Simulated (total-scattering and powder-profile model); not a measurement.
# Thermal motion in the pair distribution function of MnIn₂S₄

MnIn₂S₄, cubic, space group Fd3̄m (No. 227); a = 10.710 Å. G(r) was computed for neutrons from the same positions with three strengths of thermal motion, and cut at Q = 25 Å⁻¹.

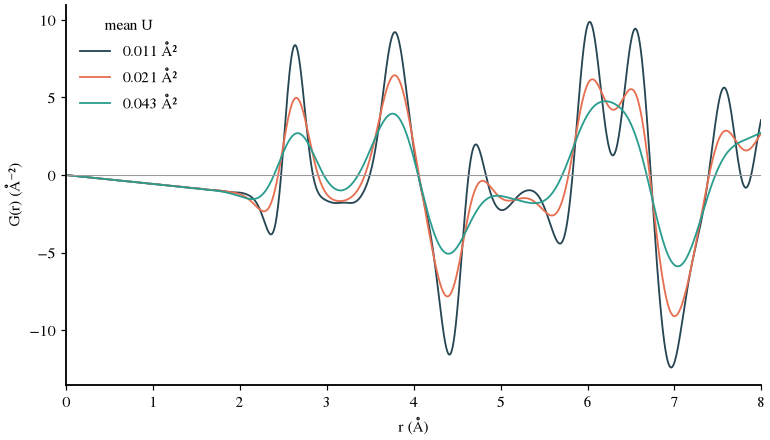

The highest peak shown, at 6.02 Å, sinks from 9.9 to 4.7 Å⁻² as the mean square displacement of the atoms (along one direction) goes from 0.011 to 0.043 Å². A pair's distance spreads by the displacements of both atoms, so its peak has the variance Uᵢ + Uⱼ; the number of pairs, and with it the area, stays. The model lets near neighbours move partly together, which keeps the first peaks sharper than the far ones.
